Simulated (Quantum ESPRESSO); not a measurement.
# From density of states to photoemission: 1T-MoS₂ bilayer

1T-MoS₂ bilayer; a = 3.130 Å in the plane. Calculated in Quantum ESPRESSO with the PBE functional (a plane-wave cutoff of 544 eV and 12 × 12 × 1 k-points). Each shell's density of states is weighted with its atomic cross section and its angular factor (unpolarised light, analyser at 90°) and broadened (Gaussian of 0.6 eV, Lorentzian of 0.05 eV growing by 0.08 eV per eV of depth). Atoms further below the surface count less.

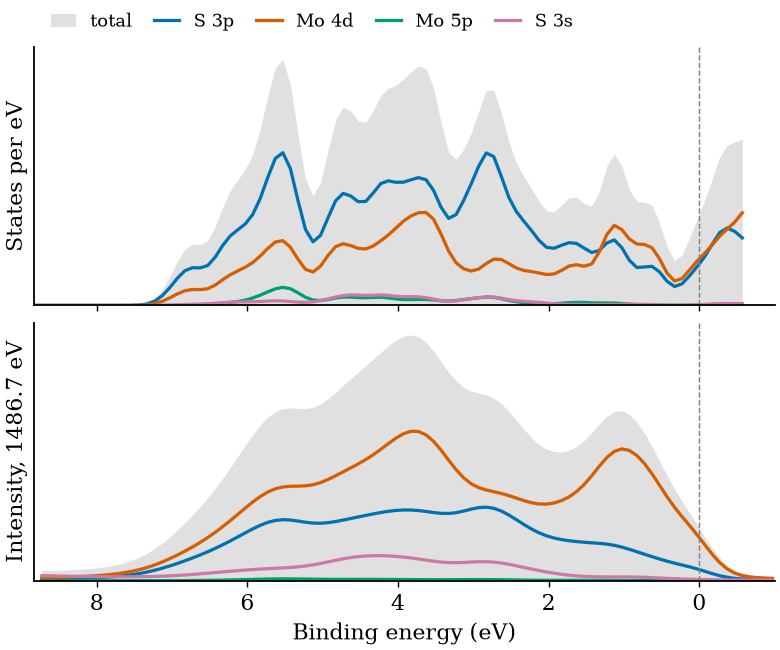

Of the filled states in the plot 34 % are Mo 4d, but they give 61 % of the intensity that these states yield at 1486.7 eV, since their cross section per electron is the larger one. In the plot the spectrum peaks at 1.0 eV (Mo 4d, 77 %) and 3.8 eV (Mo 4d, 61 %). Another strong line lies outside the plot: S 3s at 13.1 eV.

Kohn–Sham levels stand in for ionisation energies here, which is an approximation. This form is metastable: the sheets' stable form is the 1H one, and the 1T form distorts in a doubled cell.

Measured cost of this study's runs, whether or not they are used above (PBE, MoS2, 6 atoms, k-mesh 12×12×1, cutoff 544.2 eV), all on 4 MPI ranks of AMD EPYC 7R43 (Zen 3), shared host:

| program | run | wall time |
| --- | --- | --- |
| Quantum ESPRESSO's pw.x | SCF | 41 s |
| Quantum ESPRESSO's projwfc.x | projections | 2.4 s |

Each time is that of one step. Some steps read the files of earlier runs, which need not all be listed here.

[This study's Quantum ESPRESSO runs used version 7.5.]
